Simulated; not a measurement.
**Formation energy and levels of the interstitial Li_i (void) in In2O3 (R-3c)**

Wanted: the transition levels of a interstitial in In2O3 (R-3c), from a cell of 80 host atoms with 1 Li put in.

Method: place-levels on r2SCAN runs: charge-transition levels and formation energies with image-charge correction and potential alignment at the atomic sites; PAW set soft_1.

Experimental background.

“Fabrication and performance enhancement of an In2O3/BiVO4 heterojunction for N-butanol gas sensing applications” (2024, pmc:11650617) reports for In2O3, rhombohedral (corundum-type), from the matched diffraction card and hexagonal indexing, by UV-visible absorption, Tauc-type extrapolation (hydrothermally grown microspheres, annealed at 400 C): band gap (optical gap from linear extrapolation of the absorption edge) 3.08 eV [Tauc-type extrapolation of powder absorption edge; transition type (direct or indirect) …].

### Step 1. The structure

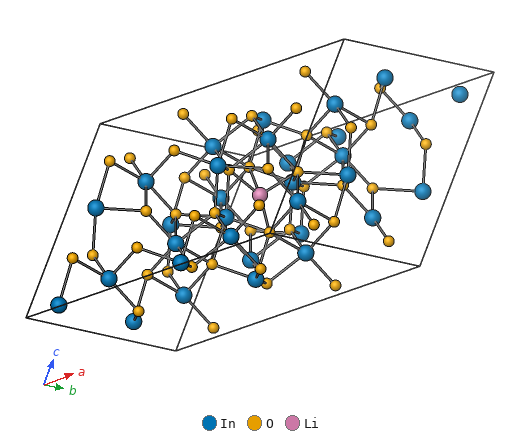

Start, viewed from a free direction; indium blue, oxygen orange, lithium pink. Bonds to atoms that aren't drawn are left out.

The cell holds 81 atoms: 32 In, 48 O and 1 Li. Cell: a = 11.607 Å, b = 11.607 Å, c = 11.607 Å, α = 56.7°, β = 56.7°, γ = 56.7°. It derives from In2O3 (space group R-3c). Nearest the centre at fractional (0.267, 0.221, 0.262): Li81 at 0.00 Å, O8 at 2.10 Å, O7 at 2.10 Å, In1 at 2.10 Å, In3 at 2.10 Å, O6 at 2.31 Å, O10 at 2.31 Å, O9 at 2.50 Å.

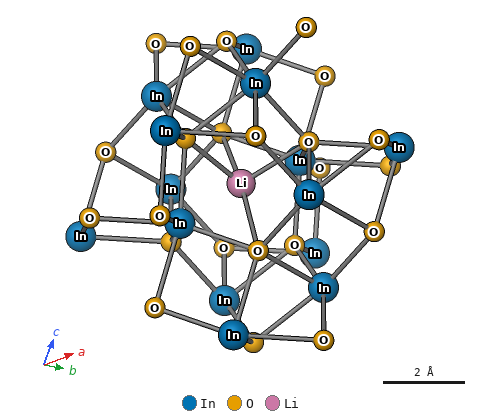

The atoms within 5 Å of the centre.

Known beforehand: the electronic dielectric constant, (5.22, 5.22, 4.98), and the static one, (12.14, 12.14, 15.15), computed on the host (DFPT, PBEsol, on the r2SCAN cell), and a cell off the functional's own equilibrium shifts the ionic part.

The cell's shortest repeat is 11.0 Å.

### Step 2. The runs of each charge state

A transition level is the Fermi level at which two charge states cost the same, so each charge needs its own total energy, at its own relaxed structure.

Each atom starts 0.05 Å or so off its site in a random direction. Forces are taken at one point at (¼, ¼, ¼). The cell holds 1 electron fewer than the neutral one, with a uniform background that keeps it neutral on the whole.

The sampling was tested on the host first: at the k-points planned (1x1x1 shifted 0.25 0.25 0.25) its energy lies 0.006 eV an atom from the dense-mesh value, under the bound of 0.02 eV set for this test; that bounds the host's error, not the defect's.

One state's input; the others differ in charge, spin, start and seed, and in occupations where the table says so.

qp1.relax/input.yaml reads:

```yaml
crystal:
  lattice:
    - [5.50869548, 3.18044685, 9.70899349]
    - [-5.50869548, 3.18044685, 9.70899349]
    - [0.0, -6.36089361, 9.70899352]
  atoms:
    - { symbol: In, position: [0.32146711, 0.32146711, 0.32146711] }
    - { symbol: In, position: [0.42853289, 0.42853289, 0.42853289] }
    - { symbol: In, position: [0.17853289, 0.17853289, 0.17853289] }
[... 1 atom line left out ...]
    - { symbol: O, position: [0.02329444, 0.375, 0.22670556] }
    - { symbol: O, position: [0.375, 0.22670556, 0.02329444] }
    - { symbol: O, position: [0.22670556, 0.02329444, 0.375] }
    - { symbol: O, position: [0.47670556, 0.125, 0.27329444] }
    - { symbol: O, position: [0.27329444, 0.47670556, 0.125] }
    - { symbol: O, position: [0.125, 0.27329444, 0.47670556] }
[... 1 atom line left out ...]
    - { symbol: In, position: [0.42853289, 0.42853289, 0.92853289] }
[... 1 atom line left out ...]
    - { symbol: In, position: [0.07146711, 0.07146711, 0.57146711] }
[... 7 atom lines left out ...]
    - { symbol: In, position: [0.42853289, 0.92853289, 0.42853289] }
[... 1 atom line left out ...]
    - { symbol: In, position: [0.07146711, 0.57146711, 0.07146711] }
[... 4 atom lines left out ...]
    - { symbol: O, position: [0.27329444, 0.97670556, 0.125] }
[... 9 atom lines left out ...]
    - { symbol: O, position: [0.27329444, 0.97670556, 0.625] }
[... 2 atom lines left out ...]
    - { symbol: In, position: [0.92853289, 0.42853289, 0.42853289] }
[... 1 atom line left out ...]
    - { symbol: In, position: [0.57146711, 0.07146711, 0.07146711] }
[... 11 atom lines left out ...]
    - { symbol: O, position: [0.875, 0.22670556, 0.52329444] }
[... 3 atom lines left out ...]
    - { symbol: O, position: [0.625, 0.27329444, 0.97670556] }
[... 4 atom lines left out ...]
    - { symbol: O, position: [0.52329444, 0.875, 0.22670556] }
[... 15 atom lines left out ...]
    - { symbol: Li, position: [0.266581, 0.22134, 0.262079] }
  host:
    repeats: [2, 2, 2]
    atoms:
      - { symbol: In, position: [0.64293421, 0.64293421, 0.64293421] }
      - { symbol: In, position: [0.85706579, 0.85706579, 0.85706579] }
      # ... 8 more atoms of the perfect host
total_charge: 1
basis:
  ecutwfc: 500
  xc_grid: 2
hamiltonian:
  xc: r2scan
  pseudopotentials: { kind: paw, paw: { folder: soft_1 } }
kpoints:
  mp_grid: { grid: [1, 1, 1], shift: [0.25, 0.25, 0.25] }
scf:
  occupations: { method: fixed }
  max_iter: 80
output:
  forces: true
  charged_corrections:
    epsilon: [5.22, 5.22, 4.98]
    static_epsilon: [12.14, 12.14, 15.15]
    defect_position: [0.266581, 0.22134, 0.262079]
relax:
  f_tol: 0.02
  max_steps: 80
  random_displacement: { amplitude: 0.05, seed: 7770 }
checkpoint:
  write: "../qp1.relax.run"
  compress: false
  write_wavefunctions: true
  write_every: 100000
```

Started as:

```console
$ dft run input.yaml --threads 4 --pin off --max-ram 15073MiB --backend cpu --events-out ev --progress --plain --runs-dir out
```

The relaxed structure is kept and the sampling changed to a 2×2×2 shifted mesh.

The run of this state that the levels use, under r2SCAN:

qp1.point/input.yaml reads:

```yaml
crystal:
  checkpoint: "../qp1.relax.run"
  host: checkpoint
total_charge: 1
basis:
  ecutwfc: 500
  xc_grid: 2
hamiltonian:
  xc: r2scan
  pseudopotentials: { kind: paw, paw: { folder: soft_1 } }
kpoints:
  mp_grid: { grid: [2, 2, 2], shift: [0.5, 0.5, 0.5] }
scf:
  occupations: { method: fermi_dirac, width: 0.01 }
  max_iter: 80
output:
  forces: true
  eigenvalues: true
  charged_corrections:
    epsilon: [5.22, 5.22, 4.98]
    static_epsilon: [12.14, 12.14, 15.15]
    defect_position: [0.266581, 0.22134, 0.262079]
  eigenstates: { localisation: true }
  populations: true
  band_densities: [{ bands: [v1, v1] }, { bands: [c1, c1] }]
  write_density: true
  write_potential: true
  volumetric_format: npy
checkpoint:
  read: "../qp1.relax.run"
  write: "../qp1.point.run"
  compress: false
  write_wavefunctions: false
  write_every: 100000
```

Relaxations under r2SCAN at one point at (¼, ¼, ¼); times on 4 threads of Arm Neoverse V1, shared host:

```csv
charge,moment (μB),occupations,outcome,steps,largest displacement against the far atoms (Å),time
0,1,fixed,converged,6,0.32,11 min
+1,0,fixed,converged,9,0.31,6.4 min
```

Single points under r2SCAN at a 2×2×2 shifted mesh; times on 4 threads of Arm Neoverse V1, shared host:

```csv
charge,moment (μB),occupations,outcome,time
0,1,fermi-dirac,converged,9.6 min
+1,0,fermi-dirac,converged,4.3 min
```

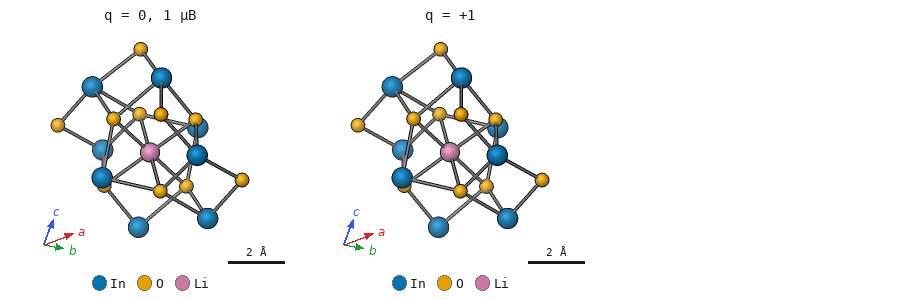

The structures near the centre after relaxation with r2SCAN, by charge.

Distances (Å) from Li81 to the nearest atoms after relaxation with r2SCAN:

```csv
charge,moment (μB),1.,2.,3.,4.,5.,6.
0,1,O 2.16,O 2.17,O 2.17,O 2.17,O 2.18,O 2.18
+1,0,O 2.16,O 2.16,O 2.17,O 2.18,O 2.19,O 2.19
```

### Step 3. place-levels, r2SCAN

A charged cell interacts with its images and the background, and its potential has another zero than the host's. place-levels removes the first by a point-charge model, screened by the static dielectric constant since the ions have relaxed around the charge, and the second by comparing potentials at atoms far from the defect.

The host is a run of the defect-free crystal in the same cutoffs, grids and k-points, so that basis and sampling errors cancel in part in the differences. The host is run in a cell of 10 atoms on a matching mesh. Its band edges are searched through the zone by a band path, so the gap is smaller than, or equal to, that on the mesh. Chemical potentials are energies per atom of Li (bcc), run with the same functional and cutoff.

levels.point.yaml reads:

```yaml
host:
  run: host.point.run
states: [q0_M1.point.run, qp1.point.run]
geometry_from:
  q0_M1.point.run: q0_M1.relax.run
  qp1.point.run: qp1.relax.run
  host.point.run: host.relax.run
chemical_potentials:
  Li:
    energy: -205.132397
    dataset: <sha256 of the dataset>
epsilon: [5.22, 5.22, 4.98]
static_epsilon: [12.14, 12.14, 15.15]
vertical:
  - { from: qp1.point.run, to: qp1.point_neutral.run }
```

Started as:

```console
$ dft place-levels levels.point.yaml -- --threads 4 --pin off --max-ram 15073MiB
```

Numbers of over 12 decimals in the logs are rounded to 6 here.

What it wrote:

```text
[... repeated set-up lines and file paths are left out, and long positions are rounded to six places ...]
(+1/0) 1.815 eV above the valence edge (+2.847 eV without the band-filling correction), in the conduction band
formation energy of charge +1: -3.219 eV with the Fermi level at the valence edge
formation energy of charge 0: -1.404 eV with the Fermi level at the valence edge
vertical +1 to 0: no energy, since no alignment is typed
  the change from vertical[0].from (qp1.point.run) to vertical[0].to (qp1.point_neutral.run): by its potential at epsilon [5.22, 5.22, 4.98] it is spread over the cell along a vector, with an rms radius of about 7.6 Å (4.4 4.4 4.4 Å across the planes of the [...]
  edges by r2scan, gap 1.801 eV; the host is sampled to repeats of 22.03 Å
  the defect's cells are sampled to repeats of 22.03 Å, like sampling
  charge +1: -207110.3448 eV with its correction of +0.197 eV, at epsilon [12.14, 12.14, 15.15], aligned at sites: +0.0386 eV, mean over 26 atomic sites at or beyond 5.51 Å from the defect at [0.2666, 0.2213, 0.2621], with +0.000000 for the charge's moments [...]
  charge 0: +0.000 eV for its dipole among its images, +0.000 omitted
  of states[1] (qp1.point.run): it parts from the run at its places by a charge that spreads by about 4.4 Å along one vector (1.6 Å or more is wide), by its potential at epsilon [5.22, 5.22, 4.98], taken for that of held ions (one typed too small widens it), [...]
  of states[0] (q0_M1.point.run): a band-filling correction moves a carrier to the host's band edge, which changes its energy by -1.031 eV; [...]
  of vertical[0].from (qp1.point.run): it parts from the run at its places by a charge that spreads by about 4.4 Å along one vector (1.6 Å or more is wide), by its potential at epsilon [5.22, 5.22, 4.98], taken for that of held ions (one typed too small [...]
  of vertical[0].to (qp1.point_neutral.run): its moments are held at its close (magnetization.spin_locking), by a field of 0.487 eV a Bohr magneton, and its energy and levels are of the state that this holds: a run that lets them go can end lower; [...]
```

Run time: 0.26 s. Hardware: 4 threads of Arm Neoverse V1, shared host.

Levels between the charges placed, in eV above the valence top:

```csv
,gap (eV),(+1/0)
r2SCAN,1.80,1.82
```

Corrections by state:

```csv
charge,moment (μB),image terms and alignment (eV),band filling (eV),ε used,"over the lowest of its charge, as the program ranks them, band filling apart (eV)"
+1,0.0,0.197,-,"principal values (12.14, 12.14, 15.15)",0.000
0,1.0,0.000,-1.031,-,0.000
```

The charged structures listed were also run neutral, and place-levels reads from each pair, by the potential or the spins, how wide the charge is by which they differ; that can be the carrier of either run.

```csv
charge,rms radius (Å),spread where it is widest against the cell (Å),wide from (Å),reading
+1,7.6,4.38,1.57,wide
```

The neutral runs of these pairs need not share the spin of the lowest neutral state, and very wide values only mean spread over the cell.

From the program's caveats on the states, each cut to its opening words:

- charge +1: it parts from the run at its places by a charge that spreads by about 4.4 Å along one vector (1.6 Å or more is wide), by its potential at epsilon [5.22, 5.22, [...]
- charge 0 (1 μB): a band-filling correction moves a carrier to the host's band edge, which changes its energy by -1.031 eV
- charge 0 (1 μB): its moments are held at its close (magnetization.spin_locking), by a field of 0.487 eV a Bohr magneton, and its energy and levels are of the state that this [...]
- charge 0 (1 μB): flagged: stability check not made

Chemical potentials of the elements' reference phases, run alike. Formation energy by charge state (elemental references; gap 1.80 eV):

```csv
charge,at valence top (eV),at conduction bottom (eV),correction included (eV)
+1,-3.22,-1.42,0.20
0,-1.40,-1.40,-1.03
```

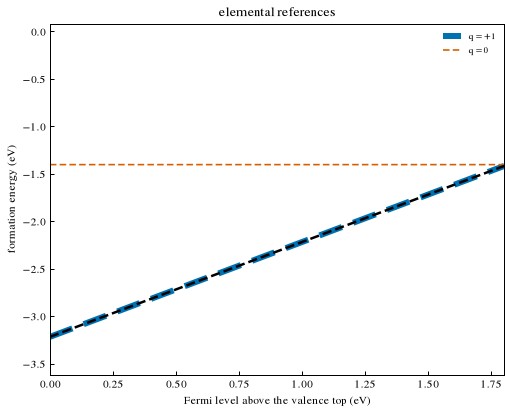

Formation energy against Fermi level; the thick line follows the lowest charge state.

The charge transition levels (eV, zero at the valence-band top of the host):

```csv
,conduction bottom,valence top
Li_i (void),1.80,0.00
```

```csv
,level,energy (eV)
Li_i (void),(+1/0),1.82
```

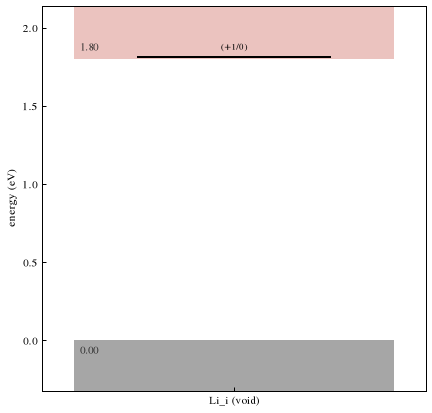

Charge transition levels. Shaded: valence and conduction bands.

### Step 4. The same at the relaxations' own k-points

The relaxations' own energies give the levels at their sampling, for comparison.

levels.relax_mesh.yaml reads:

```yaml
host:
  run: host.relax.run
states: [q0_M1.relax.run, qp1.relax.run]
chemical_potentials:
  Li:
    energy: -205.132397
    dataset: <sha256 of the dataset>
```

Started as:

```console
$ dft place-levels levels.relax_mesh.yaml -- --threads 4 --pin off --max-ram 15073MiB
```

What it wrote:

```text
[...]
formation energy of charge +1: -3.220 eV with the Fermi level at the valence edge
formation energy of charge 0: -1.407 eV with the Fermi level at the valence edge
  edges by r2scan, gap 1.795 eV; the host is sampled to repeats of 11.02 Å
[... the lines on each state left out ...]
```

Elapsed: 0.1 s, on 4 threads.

Levels between neighbouring charges, in eV above the valence top:

```csv
,gap (eV),(+1/0)
"one point at (¼, ¼, ¼)",1.80,1.81
a 2×2×2 shifted mesh,1.80,1.82
```

Going from one point at (¼, ¼, ¼) to a 2×2×2 shifted mesh moves formation energies against the elements by up to 0.00 eV; band-filling terms, which differ between samplings, are in these energies.

### Step 5. What came out

```yaml
gap_of_the_host: 1.80 eV (r2SCAN)
level_plus_1_over_0: 1.82 eV above the valence top, past the conduction bottom (2.85 eV above the valence top without the band-filling term)
lowest_of_the_charges_placed_just_above_the_valence_top_0p02_ev: +1
lowest_of_the_charges_placed_just_below_the_conduction_bottom_0p02_ev: +1
lowest_formation_energy_at_mid_gap_of_the_charges_run_elemental_references: -2.32 eV
```

In words: Of the charges placed (0 and +1), +1 is the lowest from 0.02 eV above the valence top to 0.02 eV below the conduction bottom, a gap of 1.80 eV. Charges above +1 and below 0 were not placed, so these runs say nothing of levels that involve them. States placed: +1 at 0 μB; 0 at 1 μB. Other spin states or structures, where not listed, weren't placed. The program finds carriers beyond a band edge of the host and adds a band-filling term at charge 0 (-1.03 eV); steps to such a charge show no bound level, and a defect level inside a band would be read the same way. Li is taken at its element; compounds, which aren't counted here, bound the chemical potentials and would shift these formation energies. The lowest formation energy (elemental references) is negative across the gap, so the defect would form by itself: these chemical potentials lie beyond what competing compounds allow, or the host is unstable against it. Going from one point at (¼, ¼, ¼) to a 2×2×2 shifted mesh moves formation energies against the elements by up to 0.00 eV; band-filling terms, which differ between samplings, are in these energies. Limits: r2SCAN makes the gap too small and tends to spread out bound carriers; where a gas molecule sets a chemical potential or the host's formation energy, its binding is uncorrected; spin–orbit coupling, which can matter with heavy atoms, is left out.

Comparison with the measured values:

| quantity | measured | r2SCAN |
| --- | --- | --- |
| band gap (least gap of the host; the measured gap is an optical one, which needn't be the least gap) (eV) | 3.08 | 1.80 (-1.28 eV) |

Measured values from pmc:11650617 (2024).

How well it matches: The band gap is off by -1.28 eV. Local and semilocal functionals usually give gaps below the measured ones. An optical gap can lie under the band gap by the exciton's binding. Spin-orbit coupling, left out here, can change the gap with such heavy elements. Zero-point and thermal motion shift the measured gap.

[Logs are printed without paths, hosts, clocks, repeated set-up lines and the standing remarks that a program may print on its own settings, such as how far it seeks lower states.]

[Hosts, paths, dates, database ids (printed as entryN), source tags and the programs' standing remarks are cut or masked in the printed files.]

[Where a table of states has a column of steps, it counts the stored structures, which are thinned; the runs took as many ionic steps or more.]

[A defect's name tells the site on which it was built; relaxed atoms can leave that site.]

[For some hosts the program warned that the k-mesh of the response run may be too coarse for force constants and the static dielectric constant; such warnings are not shown here.]
